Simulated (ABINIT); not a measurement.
InAs: positron calculation (part 1 of 2)

- system: InAs (4 atoms in the cell)
- method: Kohn-Sham DFT of a periodic cell, PBE, JTH PAW PBE v2.0 sp, no spin polarisation (ABINIT 10.8.3)

The structure derives from a Materials Project entry.

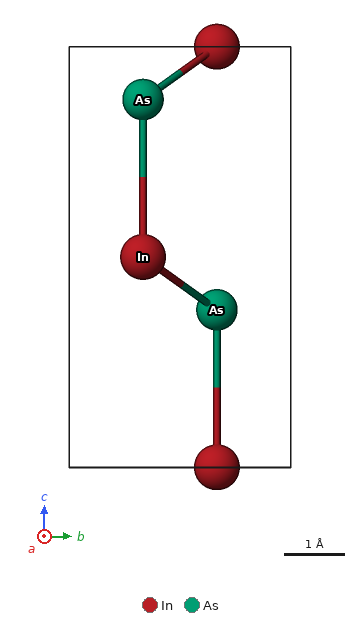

Fig. 1: The structure as given in the input (ball-and-stick view of the cell of the calculation, along the a axis).

Input file:
```
# Datasets
ndtset 2

# Pseudopotentials
pp_dirpath "./"
pseudos "In.GGA_PBE-JTH_sp.xml, As.GGA_PBE-JTH_sp.xml"

# Structure
acell 3*1.0
rprim
     8.1473646477     0.0000000000     0.0000000000
    -4.0736823240     7.0558247588     0.0000000000
     0.0000000000     0.0000000000    13.3958633024
ntypat 2
znucl 49 33
natom 4
typat 1 1 2 2
xred
            1/3            2/3   0.0005881400
            2/3            1/3   0.5005881400
            1/3            2/3   0.3749118600
            2/3            1/3   0.8749118600

# Plane-wave basis
ecut 10.0
pawecutdg 20.0

# Exchange and correlation
ixc 11

# SCF cycle
nstep 80

# Output
iomode 3
prteig 0
prtebands 0
prtwf 0

# Dataset 1: electrons
kptopt1 1
ngkpt1 5 5 3
nshiftk1 1
shiftk1 0.0 0.0 0.0
nband1 12
occopt1 3
tsmear1 0.00183747
tolvrs1 1.0e-10
prtden1 1

# Dataset 2: positron in the electrons' density
positron2 1
ixcpositron2 3
getden2 1
kptopt2 0
nkpt2 1
kpt2 0.0 0.0 0.0
nband2 1
occopt2 2
occ2 1.0
posocc2 1.0
toldfe2 1.0e-9
optforces2 0
optstress2 0
prtden2 0
```

Machine: 1 thread of Arm Neoverse V2, 24 GiB of memory available, shared host.

Command:
```bash
abinit run.abi > log 2>&1
```

What the program printed:
```
.Version 10.8.3 of ABINIT
 DATASET    1 : space group P6_3 m c (#186); Bravais hP (primitive hexag.)
================================================================================
 Values of the parameters that define the memory need for DATASET  1.
     intxc =       0    ionmov =       0      iscf =      17    lmnmax =      13
     lnmax =       5     mgfft =      40  mpssoang =       3    mqgrid =    3001
     natom =       4  nloc_mem =       2    nspden =       1   nspinor =       1
    nsppol =       1      nsym =      12    n1xccc =       1    ntypat =       2
    occopt =       3   xclevel =       2
       mpw =        1171          nfft =       23040          nkpt =          10
 PAW method is used; the additional fine FFT grid is defined by:
   mgfftf=        54    nfftf =     69984
================================================================================
================================================================================

 DATASET    2 : space group P6_3 m c (#186); Bravais hP (primitive hexag.)
================================================================================
 Values of the parameters that define the memory need for DATASET  2.
     intxc =       0    ionmov =       0      iscf =      17    lmnmax =      13
     lnmax =       5     mgfft =      40  mpssoang =       3    mqgrid =    3001
     natom =       4  nloc_mem =       2    nspden =       1   nspinor =       1
    nsppol =       1      nsym =      12    n1xccc =       1    ntypat =       2
    occopt =       2   xclevel =       2
       mpw =         565          nfft =       23040          nkpt =           1
 PAW method is used; the additional fine FFT grid is defined by:
   mgfftf=        54    nfftf =     69984
================================================================================
================================================================================

--------------------------------------------------------------------------------
------------- Echo of variables that govern the present computation ------------
--------------------------------------------------------------------------------
 -outvars: echo values of preprocessed input variables --------
            acell      1.0000000000E+00  1.0000000000E+00  1.0000000000E+00 Bohr
              amu      1.14820000E+02  7.49215900E+01
             ecut      1.00000000E+01 Hartree
           getden1          0
           getden2          1
              ixc          11
      ixcpositron1          1
      ixcpositron2          3
           jdtset        1    2
           kptopt1          1
           kptopt2          0
         kptrlatt        5    0    0      0    5    0      0    0    3
          kptrlen1     4.01875899E+01
          kptrlen2     3.00000000E+01
            natom           4
            nband1         12
            nband2          1
           ndtset           2
            ngfft          24      24      40
          ngfftdg          36      36      54
             nkpt1         10
             nkpt2          1
            nstep          80
             nsym          12
           ntypat           2
           occopt1          3
           occopt2          2
        optforces1          2
        optforces2          0
        optstress1          1
        optstress2          0
        pawecutdg      2.00000000E+01 Hartree
         positron1          0
         positron2          1
           prtden1          1
           prtden2          0
        prtebands           0
           prteig           0
            prtwf           0
            rprim      8.1473646477E+00  0.0000000000E+00  0.0000000000E+00
                      -4.0736823240E+00  7.0558247588E+00  0.0000000000E+00
                       0.0000000000E+00  0.0000000000E+00  1.3395863302E+01
           shiftk1     0.00000000E+00  0.00000000E+00  0.00000000E+00
           shiftk2     5.00000000E-01  5.00000000E-01  5.00000000E-01
          spgroup         186
           toldfe1     0.00000000E+00 Hartree
           toldfe2     1.00000000E-09 Hartree
           tolvrs1     1.00000000E-10
           tolvrs2     0.00000000E+00
           tsmear1     1.83747000E-03 Hartree
           tsmear2     1.00000000E-02 Hartree
            typat      1  1  2  2
           useylm           1
           xangst     -5.2917809539E-11  2.4891877760E+00  4.1691983482E-03
                       2.1556998488E+00  1.2445938880E+00  3.5485619859E+00
                      -5.2917809539E-11  2.4891877760E+00  2.6576697851E+00
                       2.1556998488E+00  1.2445938880E+00  6.2020625727E+00
            xcart     -1.0000016721E-10  4.7038831725E+00  7.8786430427E-03
                       4.0736823238E+00  2.3519415863E+00  6.7058102942E+00
                      -1.0000016721E-10  4.7038831725E+00  5.0222680270E+00
                       4.0736823238E+00  2.3519415863E+00  1.1720199678E+01
             xred      3.3333333333E-01  6.6666666667E-01  5.8814000000E-04
                       6.6666666667E-01  3.3333333333E-01  5.0058814000E-01
                       3.3333333333E-01  6.6666666667E-01  3.7491186000E-01
                       6.6666666667E-01  3.3333333333E-01  8.7491186000E-01
            znucl       49.00000   33.00000

================================================================================

 chkinp: Checking input parameters for consistency, jdtset=   1.

 chkinp: Checking input parameters for consistency, jdtset=   2.

================================================================================
== DATASET  1 ==================================================================

--- !DatasetInfo
iteration_state: {dtset: 1, }
dimensions: {natom: 4, nkpt: 10, mband: 12, nsppol: 1, nspinor: 1, nspden: 1, mpw: 1171, }
cutoff_energies: {ecut:  10.0, pawecutdg:  20.0, }
electrons: {nelect:   1.60000000E+01, charge:   0.00000000E+00, occopt:   3.00000000E+00, tsmear:   1.83747000E-03, }
meta: {optdriver: 0, ionmov: 0, optcell: 0, iscf: 17, paral_kgb: 0, }
...

 Exchange-correlation functional for the present dataset will be:
  GGA: Perdew-Burke-Ernzerhof functional - ixc=11
  J.P.Perdew, K.Burke, M.Ernzerhof, PRL 77, 3865 (1996)

 Real(R)+Recip(G) space primitive vectors, cartesian coordinates (Bohr,Bohr^-1):
 R(1)=  8.1473646  0.0000000  0.0000000  G(1)=  0.1227391  0.0708634  0.0000000
 R(2)= -4.0736823  7.0558248  0.0000000  G(2)=  0.0000000  0.1417269  0.0000000
 R(3)=  0.0000000  0.0000000 13.3958633  G(3)=  0.0000000  0.0000000  0.0746499
 Unit cell volume ucvol=  7.7007965E+02 bohr^3
 Angles (23,13,12)=  9.00000000E+01  9.00000000E+01  1.20000000E+02 degrees

 Coarse grid specifications (used for wave-functions):

 getcut: wavevector=  0.0000  0.0000  0.0000  ngfft=  24  24  40
         ecut(hartree)=     10.000   => boxcut(ratio)=   2.06933

 Fine grid specifications (used for densities):

 getcut: wavevector=  0.0000  0.0000  0.0000  ngfft=  36  36  54
         ecut(hartree)=     20.000   => boxcut(ratio)=   2.00236

--- Pseudopotential description ------------------------------------------------
- pspini: atom type   1  psp file is ./In.GGA_PBE-JTH_sp.xml
 Pseudopotential format is: paw10
 basis_size (lnmax)=  5 (lmn_size= 13), orbitals=   0   0   1   1   2
 Spheres core radius: rc_sph= 2.90115454
 Shapefunction is SIN type: shapef(r)=[sin(pi*r/rshp)/(pi*r/rshp)]**2
 Radius for shape functions =  2.20905649
 Compensation charge density is not taken into account in XC energy/potential

- pspini: atom type   2  psp file is ./As.GGA_PBE-JTH_sp.xml
 Pseudopotential format is: paw10
 basis_size (lnmax)=  4 (lmn_size=  8), orbitals=   0   0   1   1
 Spheres core radius: rc_sph= 2.10391912
 Shapefunction is BESSEL type: shapef(r,l)=aa(1,l)*jl(q(1,l)*r)+aa(2,l)*jl(q(2,l)*r)
 Radius for shape functions =  1.80731519
 Compensation charge density is not taken into account in XC energy/potential

   2.07760258E+03                                ecore*ucvol(ha*bohr**3)
--------------------------------------------------------------------------------

================================================================================

--- !BeginCycle
iteration_state: {dtset: 1, }
solver: {iscf: 17, nstep: 80, nline: 4, wfoptalg: 10, }
tolerances: {tolvrs: 1.00E-10, }
...

     iter   Etot(hartree)      deltaE(h)  residm     nres2
 ETOT  1  -16.991831192670    -1.699E+01 3.428E-02 1.303E+00
 ETOT  2  -17.021705051148    -2.987E-02 2.910E-03 1.554E-01
 ETOT  3  -17.020647940026     1.057E-03 1.434E-04 1.532E-02
 ETOT  4  -17.020876165832    -2.282E-04 3.090E-05 1.053E-03
 ETOT  5  -17.020945663926    -6.950E-05 9.437E-06 1.532E-04
 ETOT  6  -17.020958031852    -1.237E-05 5.153E-06 1.083E-05
 ETOT  7  -17.020959344944    -1.313E-06 1.355E-05 5.961E-07
 ETOT  8  -17.020959413149    -6.820E-08 6.371E-06 4.860E-08
 ETOT  9  -17.020959417545    -4.396E-09 1.577E-05 3.083E-09
 ETOT 10  -17.020959417306     2.383E-10 7.058E-06 4.507E-10
 ETOT 11  -17.020959417233     7.361E-11 1.649E-05 3.910E-11

 At SCF step   11       nres2   =  3.91E-11 < tolvrs=  1.00E-10 =>converged.

 Cartesian components of stress tensor (hartree/bohr^3)
  sigma(1 1)= -1.06590275E-04  sigma(3 2)=  0.00000000E+00
  sigma(2 2)= -1.06590275E-04  sigma(3 1)=  0.00000000E+00
  sigma(3 3)= -9.93803897E-05  sigma(2 1)=  7.22130470E-14

--- !ResultsGS
iteration_state: {dtset: 1, }
comment   : Summary of ground state results
lattice_vectors:
- [  8.1473646,   0.0000000,   0.0000000, ]
- [ -4.0736823,   7.0558248,   0.0000000, ]
- [  0.0000000,   0.0000000,  13.3958633, ]
lattice_lengths: [   8.14736,    8.14736,   13.39586, ]
lattice_angles: [ 90.000,  90.000, 120.000, ] # degrees, (23, 13, 12)
lattice_volume:   7.7007965E+02
convergence: {deltae:  7.361E-11, res2:  3.910E-11, residm:  1.649E-05, diffor: null, }
etotal    :  -1.70209594E+01
entropy   :   0.00000000E+00
fermie    :  -2.47009685E-02
cartesian_stress_tensor: # hartree/bohr^3
- [ -1.06590275E-04,   7.22130470E-14,   0.00000000E+00, ]
- [  7.22130470E-14,  -1.06590275E-04,   0.00000000E+00, ]
- [  0.00000000E+00,   0.00000000E+00,  -9.93803897E-05, ]
pressure_GPa:   3.0653E+00
xred      :
- [  3.3333E-01,   6.6667E-01,   5.8814E-04, In]
- [  6.6667E-01,   3.3333E-01,   5.0059E-01, In]
- [  3.3333E-01,   6.6667E-01,   3.7491E-01, As]
- [  6.6667E-01,   3.3333E-01,   8.7491E-01, As]
cartesian_forces: # hartree/bohr
- [ -1.32197114E-28,   4.19782215E-28,   5.97789715E-04, ]
- [  1.32197114E-28,  -3.43458176E-28,   5.97789715E-04, ]
- [  1.32197114E-28,  -3.81620195E-29,  -5.97789715E-04, ]
- [ -1.32197114E-28,  -3.81620195E-29,  -5.97789715E-04, ]
force_length_stats: {min:   5.97789715E-04, max:   5.97789715E-04, mean:   5.97789715E-04, }
...

 Integrated electronic density in atomic spheres:
 ------------------------------------------------
 Atom  Sphere_radius  Integrated_density
    1        2.90115          2.24144615
    2        2.90115          2.24144615
    3        2.10392          2.72664161
    4        2.10392          2.72664161

================================================================================

 ----iterations are completed or convergence reached----

 Mean square residual over all n,k,spin=   16.189E-08; max=  16.491E-06
 reduced coordinates (array xred) for    4 atoms
       0.333333333333      0.666666666667      0.000588140000
       0.666666666667      0.333333333333      0.500588140000
       0.333333333333      0.666666666667      0.374911860000
       0.666666666667      0.333333333333      0.874911860000
 rms dE/dt=  4.6335E-03; max dE/dt=  8.5371E-03; dE/dt below (all hartree)
    1       0.000000000000     -0.000000000000     -0.007478766207
    2      -0.000000000000      0.000000000000     -0.007478766207
    3      -0.000000000000      0.000000000000      0.008537052403
    4       0.000000000000      0.000000000000      0.008537052403

 cartesian coordinates (angstrom) at end:
    1     -0.00000000005292     2.48918777596605     0.00416919834819
    2      2.15569984875088     1.24459388798302     3.54856198594458
    3     -0.00000000005292     2.48918777596605     2.65766978513669
    4      2.15569984875088     1.24459388798302     6.20206257273307

 cartesian forces (hartree/bohr) at end:
    1     -0.00000000000000     0.00000000000000     0.00059778971494
    2      0.00000000000000    -0.00000000000000     0.00059778971494
    3      0.00000000000000    -0.00000000000000    -0.00059778971494
    4     -0.00000000000000    -0.00000000000000    -0.00059778971494
 frms,max,avg= 3.4513405E-04 5.9778971E-04   0.000E+00  0.000E+00 -3.950E-05 h/b
```
